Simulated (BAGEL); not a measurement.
# NH (imidogen) at CASPT2(6,5)/aug-cc-pVTZ (density fitting with qzvpp-jkfit)

Aim: the vertical ionisation energy of NH (imidogen) at CASPT2(6,5)/aug-cc-pVTZ (density fitting with qzvpp-jkfit), from 2 runs. 

The results are computed with BAGEL 1.2.2.

6 further runs of the same task are left out: 6 set aside as unsound or not needed.

**Experimental background.**

Q: What is the bond length?
A: The isotope-independent Born–Oppenheimer equilibrium distance is 103.606721 ± 0.000013 pm, derived from a Dunham analysis of rotational and ro-vibrational data for NH, ¹⁵NH, ND and ¹⁵ND [1].

Q: What are the rotational constants of ¹⁵ND?
A: Millimetre and submillimetre-wave spectroscopy of a discharge in ¹⁵N₂, D₂ and argon, in a cell cooled by liquid nitrogen, gives B₀ = 261083.4809 ± 0.0096 MHz and B₁ = 253597.797 ± 0.024 MHz, with 1σ statistical errors [1]. Zero-point motion places B₀ about 1.4 % below the equilibrium constant, as half the step from B₀ to B₁ shows.

Q: How large is the spin-spin splitting?
A: For ¹⁵ND in v = 0, the same spectra give the electron spin-spin parameter λ₀ = 27544.852 ± 0.022 MHz [1]; the zero-field splitting D is 2λ.

Q: What are the hyperfine constants?
A: In v = 0 of ¹⁵ND, the Fermi contact constants b_F are −26.519 ± 0.020 MHz for ¹⁵N and −10.062 ± 0.021 MHz for D, and the dipolar constants c are 95.154 ± 0.056 MHz and 14.236 ± 0.078 MHz [1]. The deuterium quadrupole coupling eQq is 0.271 ± 0.093 MHz [1], so its 1σ error is about a third of the value.

Q: Where does NH emit?
A: A peak at 336.0 nm in the optical emission of an Ar/H₂/N₂ hollow cathode discharge is attributed, with reference to earlier work, to the A ³Π–X ³Σ⁻ band [2]. It is the position of an emission band, not a vertical excitation energy.

Sources

[1] "The rotational spectrum of $^{15}$ND. Isotopic-independent Dunham-type analysis of the imidogen radical" (2018, arXiv:1811.02370)
[2] "Generation of Ammonia in a Pulsed Hollow Cathode Discharge Operated in an Ar/H2/N2 Gas Mixture Detected by Fourier Transform Infrared" (2024, doi:10.1021/acssuschemeng.4c08054)

The runs below aren't set against these values.

### 1 The system as given

The species is NH (2 atoms), meant as a triplet with charge 0. SMILES: `[NH]`. Geometry: the measured bond length.

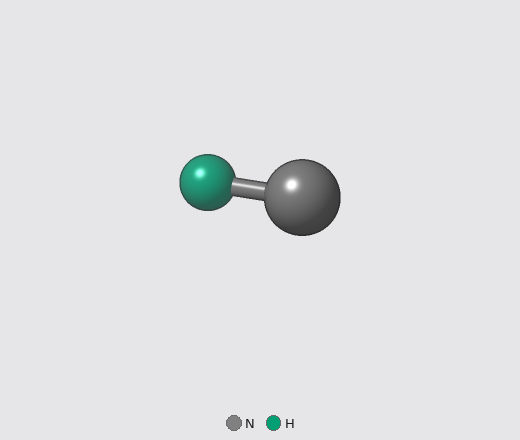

Viewed from a chosen angle; nitrogen grey, hydrogen teal.

### 2 The energy at CASPT2(6,5)/aug-cc-pVTZ (density fitting with qzvpp-jkfit)

job.json reads:

```json
{ "bagel": [

{
  "title": "molecule",
  "basis": "aug-cc-pvtz.json",
  "df_basis": "qzvpp-jkfit",
  "angstrom": "true",
  "geometry": [
    { "atom": "N", "xyz": [    0.000000,    0.000000,    0.000000 ] },
    { "atom": "H", "xyz": [    0.000000,    0.000000,    1.036210 ] }
  ]
},
{
  "title": "hf"
},
{
  "title": "casscf",
  "nstate": 1,
  "nact": 5,
  "nclosed": 1,
  "nspin": 2,
  "maxiter": 200,
  "natocc": "true"
},
{
  "title": "print",
  "file": "orbitals.molden",
  "orbitals": "true"
},
{
  "title": "smith",
  "method": "caspt2",
  "ms": "true",
  "xms": "true",
  "sssr": "true",
  "shift": 0.0,
  "ncore": 1
}

]}
```

The basis set aug-cc-pVTZ is read from a file made from the Basis Set Exchange's data (not shown).

Command:

```sh
$ BAGEL_NUM_THREADS=1 BAGEL job.json > job.out
```

What it wrote:

```text
* using 1 threads per process

  ===============================================================
  ===============================================================

  *** Geometry ***

  { "atom" : "N", "xyz" : [      0.000000,      0.000000,      0.000000 ] },
  { "atom" : "H", "xyz" : [      0.000000,      0.000000,      1.958153 ] },

  Number of auxiliary basis functions:       95

  Since a DF basis is specified, we compute 2- and 3-index integrals:
    o Being stored without compression. Storage requirement is 0.004 GB

  Number of basis functions:       69
  Number of electrons      :        8

    * METHOD: MOLECULE                             0.02

  *** RHF ***

  === Nuclear Repulsion ===
     3.5747970727

      * DIIS with orbital gradients will be used.

  === RHF iteration (aug-cc-pvtz.json) ===
      0        -54.82593998          0.01843482           0.00
      1        -54.87098699          0.00512145           0.00
      2        -54.87646876          0.00106860           0.00
      3        -54.87664159          0.00016759           0.00
      4        -54.87664810          0.00003622           0.00
      5        -54.87664854          0.00000737           0.00
      6        -54.87664857          0.00000159           0.00
      7        -54.87664857          0.00000020           0.00
      8        -54.87664857          0.00000004           0.00
      9        -54.87664857          0.00000001           0.00
     10        -54.87664857          0.00000000           0.00
    * SCF iteration converged.

    * Permanent dipole moment:
           (    0.000000,    -0.000000,    -0.642916) a.u.

    * METHOD: HF                                   0.05

  ---------------------------
      CASSCF calculation
  ---------------------------

    * nstate   :      1
    * nclosed  :      1
    * nact     :      5
    * nvirt    :     63
  === CASSCF iteration (aug-cc-pvtz.json) ===

    * Using the second-order algorithm

      0  0       -54.87465157     2.88e-02      0.00

      1  0       -54.97280999     4.45e-03      0.02

      2  0       -54.98142221     1.77e-03      0.02

      3  0       -54.99648579     1.80e-03      0.02

      4  0       -54.99973139     1.03e-03      0.02

      5  0       -55.00050868     4.30e-04      0.02

      6  0       -55.00065077     1.67e-04      0.02

      7  0       -55.00067261     6.28e-05      0.02

      8  0       -55.00067577     2.37e-05      0.02

      9  0       -55.00067622     9.02e-06      0.02

     10  0       -55.00067629     3.46e-06      0.02

     11  0       -55.00067630     1.33e-06      0.02

     12  0       -55.00067630     5.12e-07      0.02

     13  0       -55.00067630     1.97e-07      0.02

     14  0       -55.00067630     7.52e-08      0.02

     15  0       -55.00067630     2.87e-08      0.02

     16  0       -55.00067630     1.09e-08      0.02

     17  0       -55.00067630     4.18e-09      0.02

    * Second-order optimization converged. *

     guess   0:   closed 11...                open ..11.

  === FCI iteration ===

      0  0       -54.97437540     2.94e-02      0.00
      1  0       -54.99979470     5.36e-03      0.00
      2  0       -55.00062891     1.07e-03      0.00
      3  0       -55.00067399     2.25e-04      0.00
      4  0       -55.00067627     3.23e-05      0.00
      5  0       -55.00067630     3.14e-06      0.00
      6  0       -55.00067630     8.33e-07      0.00
      7  0       -55.00067630     3.26e-08      0.00
      8  0 *     -55.00067630     2.75e-15      0.00

     * ci vector, state   0, <S^2> = 2.0000
       22aa.     0.9914872812
       2.aa2    -0.1031122419

    * METHOD: CASSCF                               0.36

    * METHOD: PRINT                                0.01

  === SMITH program ===

    * freezing 1 orbital

    * Approximate memory requirement for SMITH calulation per MPI process:
      o Storage requirement for T-amplitude, lambda, and residual is 0.00 GB
      o Storage requirement for MO integrals is 0.00 GB
    * Calculating and saving rdm4f

    * Zeroth order energy : state  0       -3.5046759519

    * CASPT2 iteration is performed using redundant basis

      ---- iteration ----

        0    -0.13419457     0.00651807      0.02
        1    -0.13499519     0.00072066      0.02
        2    -0.13501928     0.00012938      0.02
        3    -0.13501976     0.00001507      0.02
        4    -0.13501977     0.00000326      0.02
        5    -0.13501977     0.00000033      0.02

      -------------------

    * CASPT2 energy : state  0      -55.1356960690
        reference weight              0.9606161960

    * METHOD: SMITH                                0.15

  ===============================================================
```

It took 0.74 s on 1 thread of Arm Neoverse V2, shared host.

### 3 The doublet cation, same level

caspt2.json reads:

```json
{ "bagel": [

{
  "title": "molecule",
  "basis": "aug-cc-pvtz.json",
  "df_basis": "qzvpp-jkfit",
  "angstrom": true,
  "geometry": [
    { "atom": "N", "xyz": [       0.000000,       0.000000,       0.000000 ] },
    { "atom": "H", "xyz": [       0.000000,       0.000000,       1.036210 ] }
  ]
},

{ "title": "hf", "charge": 2 },

{ "title": "casscf", "nstate": 1, "nact": 5, "nclosed": 1, "charge": 1, "nspin": 1, "maxiter": 200, "natocc": true },

{ "title": "print", "file": "orbitals.molden", "orbitals": true },

{ "title": "smith", "method": "caspt2", "ms": true, "xms": true, "sssr": true, "shift": 0.0, "ncore": 1 }

]}
```

The basis set aug-cc-pVTZ is read from a file made from the Basis Set Exchange's data (not shown).

Command:

```sh
$ BAGEL_NUM_THREADS=1 BAGEL caspt2.json > caspt2.out
```

What it wrote:

```text
* using 1 threads per process

  ===============================================================
  ===============================================================

  *** Geometry ***

  { "atom" : "N", "xyz" : [      0.000000,      0.000000,      0.000000 ] },
  { "atom" : "H", "xyz" : [      0.000000,      0.000000,      1.958153 ] },

  Number of auxiliary basis functions:       95

  Since a DF basis is specified, we compute 2- and 3-index integrals:
    o Being stored without compression. Storage requirement is 0.004 GB

  Number of basis functions:       69
  Number of electrons      :        8

    * METHOD: MOLECULE                             0.02

  *** RHF ***

  === Nuclear Repulsion ===
     3.5747970727

      * DIIS with orbital gradients will be used.

  === RHF iteration (aug-cc-pvtz.json) ===
      0        -53.45155941          0.02346262           0.00
      1        -53.53287928          0.00302998           0.00
      2        -53.53470653          0.00060454           0.00
      3        -53.53478745          0.00008423           0.00
      4        -53.53478889          0.00000615           0.00
      5        -53.53478890          0.00000057           0.00
      6        -53.53478890          0.00000006           0.00
      7        -53.53478890          0.00000000           0.00
    * SCF iteration converged.

    * Permanent dipole moment:
           (   -0.000000,     0.000000,    -0.740428) a.u.

    * METHOD: HF                                   0.04

  ---------------------------
      CASSCF calculation
  ---------------------------

    * nstate   :      1
    * nclosed  :      1
    * nact     :      5
    * nvirt    :     63
  === CASSCF iteration (aug-cc-pvtz.json) ===

    * Using the second-order algorithm

      0  0       -54.50240245     3.03e-02      0.00

      1  0       -54.54770114     2.71e-03      0.02

      2  0       -54.55423480     7.39e-04      0.02

      3  0       -54.55429358     1.50e-04      0.02

      4  0       -54.55429598     3.46e-05      0.02

      5  0       -54.55429614     8.18e-06      0.02

      6  0       -54.55429615     2.03e-06      0.02

      7  0       -54.55429615     5.38e-07      0.02

      8  0       -54.55429615     1.54e-07      0.02

      9  0       -54.55429615     4.75e-08      0.02

     10  0       -54.55429615     1.55e-08      0.02

     11  0       -54.55429615     5.23e-09      0.01

    * Second-order optimization converged. *

     guess   0:   closed 11...                open ..1..

  === FCI iteration ===

      0  0       -54.50447448     2.69e-02      0.00
      1  0       -54.55007736     8.31e-03      0.00
      2  0       -54.55416956     1.30e-03      0.00
      3  0       -54.55429037     2.97e-04      0.00
      4  0       -54.55429583     6.79e-05      0.00
      5  0       -54.55429614     1.51e-05      0.00
      6  0       -54.55429615     1.72e-06      0.00
      7  0       -54.55429615     2.82e-07      0.00
      8  0       -54.55429615     6.17e-08      0.00
      9  0       -54.55429615     5.81e-09      0.00
     10  0       -54.55429615     7.35e-10      0.00
     11  0       -54.55429615     1.15e-10      0.00
     12  0 *     -54.55429615     5.17e-12      0.00

     * ci vector, state   0, <S^2> = 0.7500
       22a..     0.9781975195
       2.a2.     0.1736707432
       .2a.2     0.0775734390

    * METHOD: CASSCF                               0.20

    * METHOD: PRINT                                0.01

  === SMITH program ===

    * freezing 1 orbital

    * Approximate memory requirement for SMITH calulation per MPI process:
      o Storage requirement for T-amplitude, lambda, and residual is 0.00 GB
      o Storage requirement for MO integrals is 0.00 GB
    * Calculating and saving rdm4f

    * Zeroth order energy : state  0       -5.6004907879

    * CASPT2 iteration is performed using redundant basis

      ---- iteration ----

        0    -0.08558264     0.00673084      0.02
        1    -0.08626047     0.00067541      0.02
        2    -0.08627672     0.00010566      0.02
        3    -0.08627695     0.00001159      0.02
        4    -0.08627696     0.00000226      0.02
        5    -0.08627696     0.00000023      0.02

      -------------------

    * CASPT2 energy : state  0      -54.6405731096
        reference weight              0.9786881589

    * METHOD: SMITH                                0.15

  ===============================================================
```

It took 0.56 s on 1 thread of Arm Neoverse V2, shared host.

### 4 Summary of results

Level: CASPT2(6,5)/aug-cc-pVTZ (density fitting with qzvpp-jkfit), 1 core orbital frozen.

```
                                          quantity         value
                          triplet NH: total energy  -55.13570 Eh
                      doublet cation: total energy  -54.64057 Eh
vertical ionisation energy (to the doublet cation)     13.473 eV
```

**Reading.** The vertical ionisation energy comes to 13.47 eV (311 kcal/mol).
